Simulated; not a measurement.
# SrCl₂: vibrational heat capacity

SrCl₂ (space group Fm3̄m, No. 225); a = 7.041 Å. The phonons behind the curve were computed with PBE by linear response on a 2 × 2 × 2 mesh of wavevectors (a plane-wave cutoff of 420 eV and 6 × 6 × 6 k-points), at the computed lattice constants.

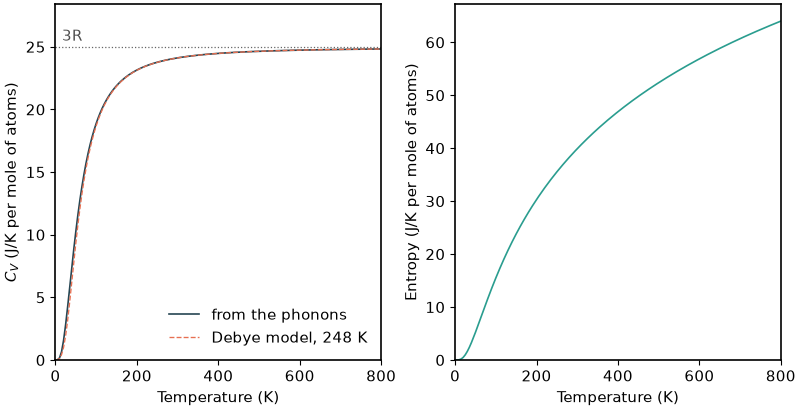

At 300 K the heat capacity is 24.1 J/K per mole of atoms, 97 % of the classical 3R = 24.9. Half of 3R is reached at 59 K and 90 % at 168 K. The highest phonon frequency is 217 cm⁻¹, which corresponds to 312 K: far below that temperature the stiffest modes are hardly excited. The dashed line is a Debye model with 248 K, taken from the second moment of the spectrum. It departs most near 35 K, where it is 1.2 J/K lower than the sum over the computed modes. The vibrational entropy at 300 K is 39.9 J/K per mole of atoms. All of this is harmonic, at constant volume.

Run time: 20 s on 4 threads of Arm Neoverse V1, shared host (DFPT phonons, PBE, SrCl2, 3 atoms, k-mesh 6×6×6, cutoff 420 eV, q-mesh 2×2×2).
